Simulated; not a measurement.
**Single-point calculation, with input and output: MgO**

System: MgO (Fm-3m, 2 atoms in the cell).
Method: DFT PBE, scalar-relativistic, plane waves, PAW, no spin polarisation.

The structure derives from an entry of the Crystallography Open Database.

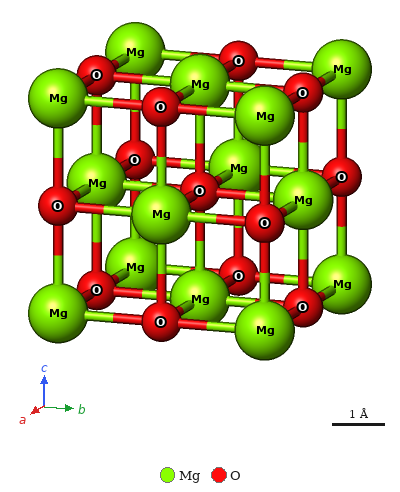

The structure as given in the input (ball-and-stick view of the cell 4 times as large as that of the calculation, set on its symmetry axes, seen slightly off an axis). Near neighbours in the crystal (not all of them lie inside the picture): Mg has 6 O at 2.14 Å; O has 6 Mg at 2.14 Å.

**Input**
```yaml
crystal:
  lattice:
    - [0.0, 2.13515, 2.13515]
    - [2.13515, 0.0, 2.13515]
    - [2.13515, 2.13515, 0.0]
  atoms:
    - { symbol: Mg, position: [0.0, 0.0, 0.0] }
    - { symbol: O, position: [0.5, 0.5, 0.5] }
basis:
  ecutwfc: 420
kpoints:
  mp_grid: { grid: [8, 8, 8] }
hamiltonian:
  xc: pbe
scf:
  occupations: { method: gaussian, width: 0.1 }
output:
  forces: true
  stress: true
  eigenvalues: true
```

Launched with:
```bash
dft run input.yaml --threads 4 --pin off --max-ram 12288MiB --backend cpu --events-out ev --progress --plain --runs-dir out
```

**What the program printed**
```
Engine: dft, x86_64-unknown-linux-gnu
Pseudopotentials: kind: paw
Pseudopotential: Mg, paw, valence charge 10, recommended cutoff 420 eV (normal), Mg.paw
Pseudopotential: O, paw, valence charge 6, recommended cutoff 420 eV (normal), O.paw
Functional definition: PBE
  parameter kappa = 0.804
  parameter beta = 0.06672455060314922
  exchange = pbe_x(kappa = kappa, mu = beta*pi^2/3)
  correlation = pbe_c(beta = beta)
Crystal: 2 atoms, lattice volume = 19.468 Å³
Basis set: ecut = 420 eV, 339 PW (Γ), exchange–correlation on 48×48×48 points (8 copies of the dense FFT grid, shifted against one another)
Bands: 12, of which v1, the nominal top of the filled ones, is band 8 counted from 1 (7 counted from 0)
Symmetry: 48 space group operations
Space group: Fm-3m (ITA 225), of the structure as read, at distance tolerance 2.7e-5 Å
k-points: 29 of 512
Non-local potential: Mg, projectors of the file, l = 0: 3, l = 1: 2, l = 2: 1
Non-local potential: O, projectors of the file, l = 0: 2, l = 1: 2, l = 2: 1
PAW form: soft (Blöchl's): semilocal exchange-correlation on the pseudo side does not see the compensation charge
PAW one-centre angular grid: Mg, 110 points (default); XC on 64 Gauss nodes
PAW one-centre angular grid: O, 110 points (default); XC on 64 Gauss nodes
Initial density: superposition of atomic densities (neutral atoms: chi_scale 0, normalization atom), corrected by the library's trained network
Initial wavefunctions: pseudopotential atomic-orbital guess
Functional: x = pbe(κ = 0.804, μ = 0.2195149727645171), c = pbe(β = 0.06672455060314922)
SCF iter   1: F=—  HF=-2494.137389 eV  |F-HF|=—  |Δ(HF+E_count)|=         —  Δρ=7.14e-4  dr2=4.74e-5  ethr=1.77e-3  ⟨swp⟩=5.0  Hψ=1951  notcnv=0
preconditioner: auto → none  [insulator: Δε(μ)=4.354 eV  Ē_g=18.074 eV  σ=0.100 eV  W_gap=1.00  n_scr=8 (ndim 8)  ℏωp=23.8 eV  f_vac=0.000  D(μ)=0.00/eV (n_scr^D=0)  ε∞_Penn≈2.7]
SCF iter   2: F=—  HF=-2494.137682 eV  |F-HF|=—  |Δ(HF+E_count)|=   2.93e-4  Δρ=3.26e-4  dr2=6.46e-6  ethr=2.96e-7  ⟨swp⟩=2.8  Hψ=869  notcnv=0
SCF iter   3: F=—  HF=-2494.137706 eV  |F-HF|=—  |Δ(HF+E_count)|=   2.44e-5  Δρ=1.71e-4  dr2=1.17e-6  ethr=4.04e-8  ⟨swp⟩=2.2  Hψ=432  notcnv=0
iter 4 did not close the SCF: its close was put off for the readings that it lacked (scf_convergence_deferred on its scf_iter line)
SCF iter   4: F=-2494.137722 eV  HF=-2494.137722 eV  |F-HF|=4.68e-8  |Δ(HF+E_count)|=   1.55e-5  Δρ=2.83e-5  dr2=9.64e-8  ethr=7.31e-9  ⟨swp⟩=2.0  Hψ=464  notcnv=0
iter 5 did not close the SCF: its close was put off for the readings that it lacked (scf_convergence_deferred on its scf_iter line)
SCF iter   5: F=-2494.137722 eV  HF=-2494.137722 eV  |F-HF|=1.02e-8  |Δ(HF+E_count)|=   1.06e-8  Δρ=9.27e-6  dr2=1.18e-8  ethr=6.03e-10  ⟨swp⟩=2.0  Hψ=402  notcnv=0
SCF iter   6: F=-2494.137722 eV  HF=-2494.137722 eV  |F-HF|=2.56e-9  |Δ(HF+E_count)|=   2.63e-9  Δρ=4.42e-6  dr2=2.95e-9  ethr=7.39e-11  ⟨swp⟩=2.0  Hψ=1044  notcnv=0
SCF 1 converged in 6 iterations: F = -2494.137722 eV  dr2 = 2.95e-9
  greatest PAW one-centre occupation: 1.000 electrons in one spin orbital (limit 2), on the Mg atom at site 0 (counted from 0), in its partial waves of l = 0
```

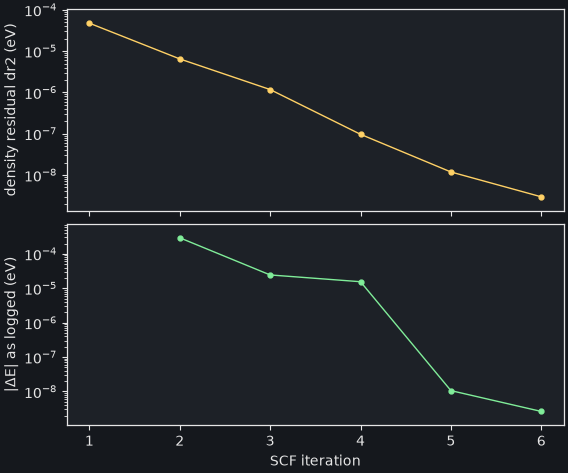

Convergence of the self-consistent field: density residual dr2 and size of the energy change against the SCF iteration. The residual falls at every step.

```
SCF converged after 6 iterations
Free energy (F): -2494.137722 eV
Harris-Foulkes:  -2494.137722 eV  (|F-HF|=2.56e-9)
Internal energy: -2494.137722 eV  (E = F + TS)
E sigma→0 (E₀):  -2494.137722 eV
Fermi energy:    9.812629 eV
--- Per-component energies (eV) ---
  E_band       = -301.025385
  E_kinetic    = 254.679804
  E_local      = -1628.254961  (includes V_loc(G=0)·N_el)
  E_nonlocal   = 142.733818
  E_hartree    = 563.567528
  E_xc         = -104.918745
  E_vxc        = -134.424006  (∫ρ·V_xc dr)
  E_paw        = -450.165206  (= ΣΔE_a)
  E_vpaw       = -62.896468  (= ΣTr[D̂ρ^β])
  E_aug_tail   = 0.002455  (compensation charges beyond the density's cutoff)
  E_ewald      = -1271.782415
  E_smearing   = -0.000000  (= −TS)
  E_closure    = -0.000000  (closes the sum)
  Σ components = -2494.137722   (vs F -2494.137722, Δ=0.00e0)
--- Forces (eV/Å), atoms counted from 1 ---
  atom   1  Mg    -0.00000000     0.00000000     0.00000000
  atom   2  O      0.00000000    -0.00000000    -0.00000000
  max |Σ_I F_I| component: 1.53e-29 eV/Å
--- Stress (GPa, compression-positive) ---
       -1.685850      -0.000000      -0.000000
        0.000000      -1.685850      -0.000000
       -0.000000      -0.000000      -1.685850
  P = ⅓ Tr σ = -1.6858 GPa (-16.858 kbar)
--- Band table (eV; the first three rows and the last of 29) ---
  k-point 0: bands = ["-64.8099", "-31.5356", "-31.5356", "-31.5356", "-9.4140", "7.6351", "7.6351", "7.6351", "11.9877", "23.2180", "23.2180", "23.2180"]
  k-point 1: bands = ["-64.8088", "-31.5464", "-31.5367", "-31.5367", "-9.2578", "6.6970", "7.5383", "7.5383", "12.9051", "21.5467", "23.5506", "23.5506"]
  k-point 2: bands = ["-64.8064", "-31.5722", "-31.5394", "-31.5394", "-8.8546", "5.0583", "7.3181", "7.3181", "14.3677", "19.9580", "23.9677", "23.9677"]
  k-point 28: bands = ["-64.8005", "-31.5788", "-31.5788", "-31.5617", "-7.9353", "4.8276", "4.8276", "5.9427", "19.0155", "19.0155", "19.3236", "22.6363"]
```

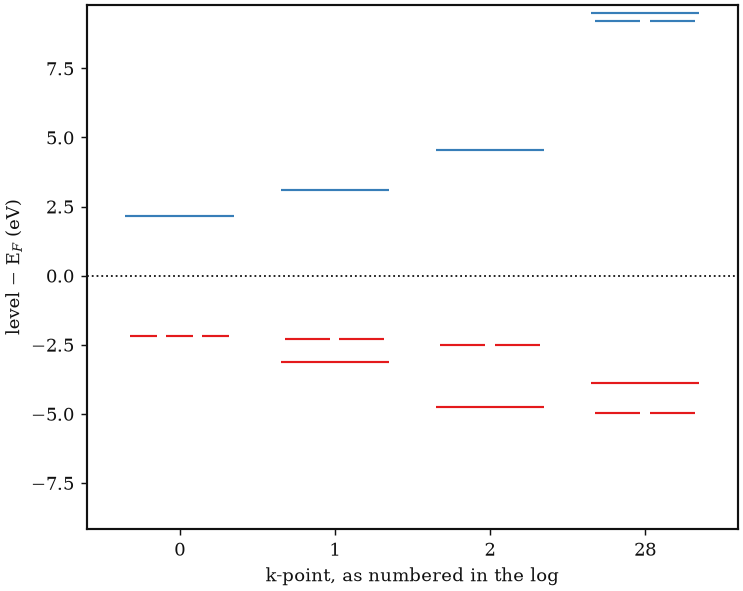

Kohn–Sham levels near the Fermi level (dotted) at the few k-points that the log prints; levels within 0.02 eV of each other stand side by side. Among these points the highest filled and lowest empty levels are 4.35 eV apart, which is the gap on the mesh.

**Results in brief**

- outcome: converged
- space group (tolerance 0.01 Å): Fm-3m (225)
- electrons treated: 16
- free energy: −2494.1377 eV
- Fermi energy: 9.813 eV
- gap on the k-point mesh: 4.35 eV
- pressure: −1.69 GPa
- largest force (length of the vector): under 0.001 eV/Å
- hardware: 4 threads of Intel Xeon @ 2.50GHz (Skylake/Cascade Lake), 189 GiB of memory available, shared host
- wall time: 0.88 s (CPU time 1.7 s)
- peak memory: 0.29 GiB
